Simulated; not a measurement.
# YN (Fm-3m): converging a phonon calculation, part 3 of 4

Wanted: convergence of the phonons of YN (Fm-3m) against cost.

DFT PBEsol, scalar-relativistic, plane waves, PAW.

So far, highest frequency on the path or at a solved wavevector (cm⁻¹): step 3 (the dispersion) 564; step 4 (q mesh 2×2×2) 557; step 10 (k-mesh 8×8×8, q mesh 2×2×2) 558; step 11 (q mesh 2×2×2) 557. The relaxed cell has a = 4.856 Å (conventional setting).

## 12. Another k mesh, k-mesh 18×18×18, q mesh 2×2×2

The k mesh is changed to 18×18×18 on a small fixed q mesh, to find the coarsest that serves.

Contents of input.yaml:

```yaml
crystal:
  lattice:
    - [0.0, 2.4281564098, 2.4281564098]
    - [2.4281564098, 0.0, 2.4281564098]
    - [2.4281564098, 2.4281564098, 0.0]
  atoms:
    - { symbol: "Y", position: [0.0, 0.0, 0.0] }
    - { symbol: "N", position: [0.5, 0.5, 0.5] }
kpoints:
  mp_grid: { grid: [18, 18, 18] }
hamiltonian:
  xc: pbesol
scf:
  occupations: { method: gaussian, width: 0.01 }
output:
  eigenvalues: true
phonons:
  method: dfpt
  qmesh: [2, 2, 2]
  temperatures: { t_max: 1000, t_step: 50 }
  qpath:
    path:
      - [[0.0, 0.0, 0.0], [0.5, 0.0, 0.5], [0.625, 0.25, 0.625]]
      - [[0.375, 0.375, 0.75], [0.0, 0.0, 0.0], [0.5, 0.5, 0.5], [0.5, 0.25, 0.75], [0.5, 0.0, 0.5]]
    npoints: 10
```

Launch:

```console
$ dft run input.yaml --threads 4 --pin off --max-ram 7168MiB --backend cpu --events-out ev --progress --plain --runs-dir out
```

Numbers of over 12 decimals in the logs are rounded to 6 here.

The log of the run:

```text
[...]
Crystal: 2 atoms, lattice volume = 28.633 Å³
Basis set: ecut = 420 eV, 537 PW (Γ), exchange–correlation on 48×48×48 points (8 copies of the dense FFT grid, shifted against one another)
Bands: 12, of which v1, the nominal top of the filled ones, is band 8 counted from 1 (7 counted from 0)
Symmetry: 48 space group operations
k-points: 195 of 5832
[...]
optical modes at Γ + LO–TO along q̂ = [0.0000, 1.0000, 0.0000]:
      ω (cm⁻¹)  modes    IR ((D/Å)²/amu)
        178.48      2            86.3888
        494.92      1            43.1944
  optical modes at Γ + LO–TO along q̂ = [0.0000, 0.0000, 1.0000]:
      ω (cm⁻¹)  modes    IR ((D/Å)²/amu)
        178.48      2            86.3888
        494.92      1            43.1944
--- Phonons (arbitrary-q DFPT): 3 irreducible q on the 2×2×2 mesh ---
[...]
interpolated dispersion: 63 rows × 6 modes
[...]
[key lines of the parts left out:]
SCF converged after 7 iterations
Free energy (F): -4177.241958 eV
Fermi energy:    12.138830 eV
```

Run time: 81 s. Hardware: 4 threads of Arm Neoverse V1, shared host; peak memory 1.8 GiB; 5.1 min of CPU time.

Frequencies (cm⁻¹) solved at each irreducible wavevector; negative means imaginary. Frequencies by wavevector, by row:

```
q in reciprocal lattice units  star  mode 1  mode 2  mode 3  mode 4  mode 5  mode 6
                        0 0 0     1       0       0       0   178.5   178.5   178.5
                     0 0 -0.5     4   141.4   141.4   307.1   381.4   381.4     557
                  0 -0.5 -0.5     3   162.2   162.2   233.7   275.7   275.7   442.6
```

The highest optical mode at the zone centre (no LO-TO term) is 178.5 cm⁻¹, +10.3 cm⁻¹ against the base run.

## 13. Comparing the runs

Times are for 4 threads of Arm Neoverse V1, shared host. Results by setting:

```
no.    k-mesh  lowest mode on the q mesh (acoustic modes at Γ apart) (cm⁻¹)  highest frequency on the path or at a solved wavevector (cm⁻¹)  time  memory (GiB)
  1     8×8×8                                                        -145.9                                                           557.6  12 s          0.52
  2  12×12×12                                                         141.3                                                           557.1  29 s          0.81
  3  18×18×18                                                         141.4                                                             557  81 s           1.8
```

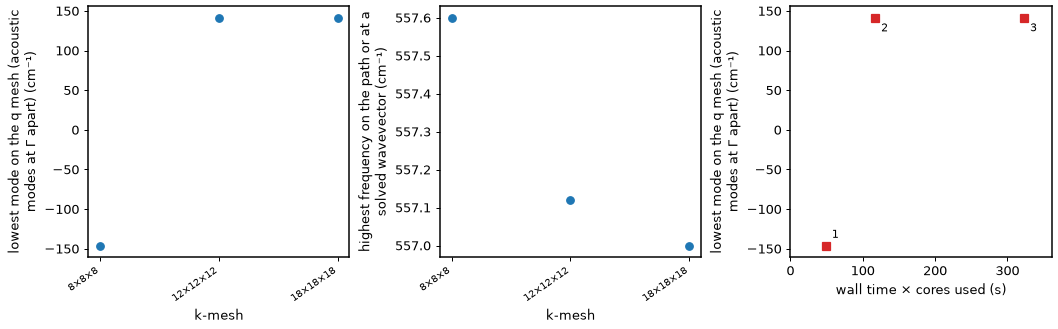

The series as plots; the last panel sets the first result against cost, with the runs numbered as in the table.

The runs together. Phonon density of states against wavenumber; read off at these points; values in 1/cm⁻¹/cell:

```
wavenumber (cm⁻¹)    8×8×8  12×12×12  18×18×18
           -100.0   6.3e-4         -         -
            -50.0   4.4e-4         -         -
              0.0   4.9e-4         -         -
             50.0  0.00125    4.8e-4    4.9e-4
            100.0  0.00984   0.00481   0.00466
            135.0   0.0396    0.0206    0.0191
            150.0   0.0185    0.0375    0.0319
            200.0  0.00808    0.0128    0.0136
            235.0   0.0281    0.0248    0.0248
            250.0   0.0226    0.0157    0.0157
            300.0   0.0136    0.0152    0.0142
            335.0  0.00962    0.0195    0.0266
            350.0  0.00933    0.0134    0.0175
            400.0  0.00244   0.00766   0.00943
            450.0  0.00702   0.00775   0.00787
            500.0   0.0141    0.0123    0.0117
            550.0  0.00123   0.00164   0.00178
```

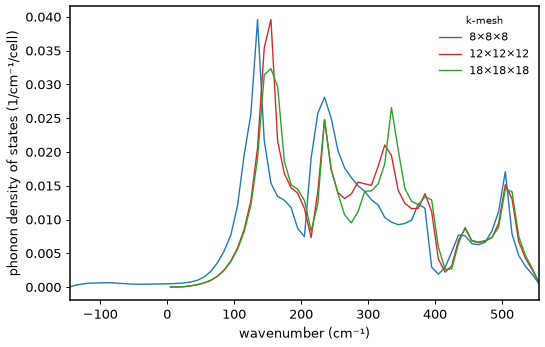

Phonon density of states, plotted against wavenumber.

The runs together, line N. Table of partial phonon density of states, N by wavenumber; read off at these points; values in 1/cm⁻¹/cell:

```
wavenumber (cm⁻¹)    8×8×8  12×12×12  18×18×18
           -150.0   4.0e-5         -         -
           -100.0   2.9e-4         -         -
            -50.0   2.6e-4         -         -
              0.0   3.0e-5         0         0
             50.0   5.1e-4    4.1e-5    4.9e-5
            100.0  0.00124    5.0e-5    6.7e-5
            150.0  0.00143    5.0e-4    1.3e-4
            200.0  0.00205    8.5e-4    9.7e-4
            250.0   0.0100   0.00244   0.00232
            300.0   0.0110    0.0126    0.0126
            310.5   0.0118    0.0167    0.0139
            333.6  0.00961    0.0204    0.0237
            338.3  0.00866    0.0187    0.0250
            350.0  0.00856    0.0120    0.0174
            380.0   0.0122    0.0116    0.0128
            400.0  0.00272   0.00752   0.00972
            435.6  0.00704   0.00646   0.00647
            450.0  0.00677   0.00750   0.00746
            500.0   0.0136    0.0112    0.0110
            509.7   0.0120    0.0146    0.0140
            550.0  0.00136   0.00181   0.00196
```

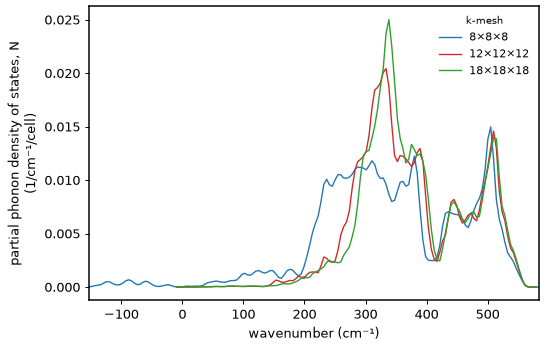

Partial phonon density of states, N against wavenumber.

## 14. Another cutoff, cutoff 170 eV, q mesh 2×2×2

The cutoff is set to 170 eV on a small fixed q mesh.

Edit input.yaml of step 12 so:

```diff
@@ -9,3 +9,3 @@
 kpoints:
-  mp_grid: { grid: [18, 18, 18] }
+  mp_grid: { grid: [12, 12, 12] }
 hamiltonian:
@@ -25 +25,3 @@
     npoints: 10
+basis:
+  ecutwfc: 170
```

The log of the run:

```text
Warning: basis.ecutwfc = 170 eV is below the records' recommended 420 eV, and the density's cutoff is lower with it unless basis.ecutrho_ratio is high enough to keep the records' density cutoff: compare with a run at a higher cutoff
[...]
Crystal: 2 atoms, lattice volume = 28.633 Å³
Basis set: ecut = 170 eV, 137 PW (Γ), exchange–correlation on 30×30×30 points (8 copies of the dense FFT grid, shifted against one another)
Bands: 12, of which v1, the nominal top of the filled ones, is band 8 counted from 1 (7 counted from 0)
Symmetry: 48 space group operations
k-points: 72 of 1728
[...]
SCF iter   1: F=—  HF=-4170.512529 eV  |F-HF|=—  |Δ(HF+E_count)|=         —  Δρ=1.24e-1  dr2=3.43e0  ethr=1.77e-3  ⟨swp⟩=4.9  Hψ=4345  notcnv=0
[...]
SCF iter   8: F=-4169.522429 eV  HF=-4169.522429 eV  |F-HF|=0.00e0  |Δ(HF+E_count)|=  1.09e-11  Δρ=2.73e-8  dr2=1.32e-13  ethr=1.00e-12  ⟨swp⟩=4.1  Hψ=2808  notcnv=0
SCF 1 converged in 8 iterations: F = -4169.522429 eV  dr2 = 1.32e-13
[...]
SCF iter   7: F=-4169.522429 eV  HF=-4169.522429 eV  |F-HF|=1.82e-12  |Δ(HF+E_count)|=  9.09e-13  Δρ=3.05e-9  dr2=2.51e-15  ethr=1.00e-12  ⟨swp⟩=1.0  Hψ=2016  notcnv=0
SCF 2 converged in 7 iterations: F = -4169.522429 eV  dr2 = 2.51e-15
phonons: the bands overlap, so this run is a metal and interpolates without the dipole-dipole term. If the crystal is really an insulator or semiconductor, its LO-TO splitting is missing
[...]
SCF converged after 8 iterations
Free energy (F): -4169.522429 eV
[...]
Internal energy: -4169.522429 eV  (E = F + TS)
E sigma→0 (E₀):  -4169.522429 eV
Fermi energy:    12.410823 eV
[...]
--- Band table (eV; the first three rows and the last of 72) ---
  k-point 0: bands = [... 4 lower, -1.8823, 12.4415, 12.4415, 12.4415, 15.5871, 15.5871, 15.5871, 15.9563]
  k-point 1: bands = [... 4 lower, -1.7519, 11.6590, 11.9688, 11.9688, 15.5333, 15.6975, 15.6975, 16.4741]
  k-point 2: bands = [... 4 lower, -1.4116, 10.8451, 11.4365, 11.4365, 15.6585, 16.2081, 16.2081, 17.6819]
  k-point 71: bands = [... 4 lower, -1.0216, 10.0825, 10.7969, 10.7969, 16.6230, 16.6230, 19.7833, 20.9567]
[...]
ASR residual: 5.602e-4 → 0.000e0 eV/Å²; symmetrization residual: 3.145e-7 eV/Å²
  ASR residual per site (eV/Å²): 2.38e-4 5.60e-4
  Γ frequencies (cm⁻¹): 0.00 0.00 0.00 242.04 242.04 242.04
--- Phonons (arbitrary-q DFPT): 3 irreducible q on the 2×2×2 mesh ---
[...]
interpolated dispersion: 62 rows × 6 modes
[...]
```

The job ended after 7 s (4 threads; peak memory 0.46 GiB; 24 s of CPU time).

The run finished; it serves as a test, and its numbers are not taken as the result.

## 15. Another cutoff, cutoff 230 eV, q mesh 2×2×2

The cutoff is set to 230 eV on a small fixed q mesh.

Edit input.yaml of step 14 so:

```diff
@@ -26,2 +26,2 @@
 basis:
-  ecutwfc: 170
+  ecutwfc: 230
```

The log of the run:

```text
[...]
Crystal: 2 atoms, lattice volume = 28.633 Å³
Basis set: ecut = 230 eV, 259 PW (Γ), exchange–correlation on 36×36×36 points (8 copies of the dense FFT grid, shifted against one another)
Bands: 12, of which v1, the nominal top of the filled ones, is band 8 counted from 1 (7 counted from 0)
Symmetry: 48 space group operations
k-points: 72 of 1728
[...]
SCF iter   1: F=—  HF=-4175.511710 eV  |F-HF|=—  |Δ(HF+E_count)|=         —  Δρ=5.25e-2  dr2=6.20e-1  ethr=1.77e-3  ⟨swp⟩=5.8  Hψ=4471  notcnv=0
[...]
SCF iter   8: F=-4175.373672 eV  HF=-4175.373672 eV  |F-HF|=9.09e-13  |Δ(HF+E_count)|=  9.09e-13  Δρ=8.87e-9  dr2=1.86e-14  ethr=1.00e-12  ⟨swp⟩=4.0  Hψ=2784  notcnv=0
the search or the solves at the SCF's close seem to have found levels that the self-consistency loop had missed (the run counts 1). By its estimate they hold under 1e-12 electrons; where the run keeps them, the occupations were computed again with them
SCF 1 converged in 8 iterations: F = -4175.373672 eV  dr2 = 1.86e-14
[...]
SCF iter   7: F=-4175.373672 eV  HF=-4175.373672 eV  |F-HF|=3.64e-12  |Δ(HF+E_count)|=    0.00e0  Δρ=1.95e-8  dr2=6.98e-14  ethr=1.00e-12  ⟨swp⟩=1.0  Hψ=2016  notcnv=0
SCF 2 converged in 7 iterations: F = -4175.373672 eV  dr2 = 6.98e-14
k-points: 163 of 1728 (irreducible under 8 space group operations, time reversal used)
[...]
SCF iter   3: F=-4175.373672 eV  HF=-4175.373672 eV  |F-HF|=3.64e-12  |Δ(HF+E_count)|=  1.27e-11  Δρ=1.75e-7  dr2=5.74e-12  ethr=1.00e-12  ⟨swp⟩=1.0  Hψ=4571  notcnv=0
SCF 3 converged in 3 iterations: F = -4175.373672 eV  dr2 = 5.74e-12
[...]
Bands: 9, of which v1, the nominal top of the filled ones, is band 8 counted from 1 (7 counted from 0)
k-points: 280
[...]
Eigensolver: Dense (280 Hₖ)
SCF iter   1: F=—  HF=-4176.879508 eV  |F-HF|=—  |Δ(HF+E_count)|=         —  Δρ=3.15e-2  dr2=1.71e-1  ethr=1.00e-1
[...]
SCF iter   6: F=-4176.840938 eV  HF=-4176.840938 eV  |F-HF|=3.64e-9  |Δ(HF+E_count)|=   5.65e-7  Δρ=9.80e-6  dr2=1.01e-8  ethr=1.16e-8
SCF 1 converged in 6 iterations: F = -4176.840938 eV  dr2 = 1.01e-8
[...]
SCF converged after 8 iterations
Free energy (F): -4175.373672 eV
[...]
Internal energy: -4175.373672 eV  (E = F + TS)
E sigma→0 (E₀):  -4175.373672 eV
Fermi energy:    12.127298 eV
[...]
--- Band table (eV; the first three rows and the last of 72) ---
  k-point 0: bands = [... 4 lower, -1.0895, 12.0335, 12.0335, 12.0335, 15.2583, 15.2583, 15.2583, 16.2157]
  k-point 1: bands = [... 4 lower, -0.9591, 11.7467, 11.9162, 11.9162, 15.3625, 15.4690, 15.4690, 16.6896]
  k-point 2: bands = [... 4 lower, -0.6134, 10.7221, 11.3874, 11.3874, 15.4958, 15.9721, 15.9721, 17.7277]
  k-point 71: bands = [... 4 lower, -0.1645, 9.9120, 10.6516, 10.6516, 16.2573, 16.2573, 19.6493, 20.3366]
[...]
ASR residual: 4.803e-6 → 0.000e0 eV/Å²; symmetrization residual: 8.599e-7 eV/Å²
  ASR residual per site (eV/Å²): 2.13e-6 4.80e-6
  Γ frequencies (cm⁻¹): -15.03 -15.03 -15.03 0.00 0.00 0.00
[...]
ε∞ (high-frequency dielectric tensor):
       15.114164    -0.000000    -0.000000
       -0.000000    15.114164     0.000000
       -0.000000     0.000000    15.114164
[...]
Born effective charges Z* (e; rows j = field, columns β = displacement):
    site 0:
         4.67997    0.00000    0.00000
         0.00000    4.67997    0.00000
        -0.00000   -0.00000    4.67997
    site 1:
        -4.67997   -0.00000   -0.00000
        -0.00000   -4.67997   -0.00000
         0.00000    0.00000   -4.67997
  Z* charge neutrality: 4.714e-2 e pre-enforcement
[...]
optical modes at Γ without the LO–TO term, one row a degenerate level:
      ω (cm⁻¹)  modes    IR ((D/Å)²/amu)
        -15.03      3           125.2746
  optical modes at Γ + LO–TO along q̂ = [1.0000, 0.0000, 0.0000]:
      ω (cm⁻¹)  modes    IR ((D/Å)²/amu)
        -15.03      2            83.5164
        453.41      1            41.7582
  optical modes at Γ + LO–TO along q̂ = [0.0000, 1.0000, 0.0000]:
      ω (cm⁻¹)  modes    IR ((D/Å)²/amu)
        -15.03      2            83.5164
        453.41      1            41.7582
  optical modes at Γ + LO–TO along q̂ = [0.0000, 0.0000, 1.0000]:
      ω (cm⁻¹)  modes    IR ((D/Å)²/amu)
        -15.03      2            83.5164
        453.41      1            41.7582
--- Phonons (arbitrary-q DFPT): 3 irreducible q on the 2×2×2 mesh ---
[...]
interpolated dispersion: 63 rows × 6 modes
[...]
```

It took 34 s on 4 threads; peak memory 0.93 GiB.

The run finished; it serves as a test, and its numbers are not taken as the result.

[end of part 3 of 4]

[Logs are printed without paths, hosts, clocks, repeated set-up lines and the standing remarks that a program may print on its own settings, such as how far it seeks lower states.]

[Hosts, paths, dates, database ids (printed as entryN), source tags and the programs' standing remarks are cut or masked in the printed files.]
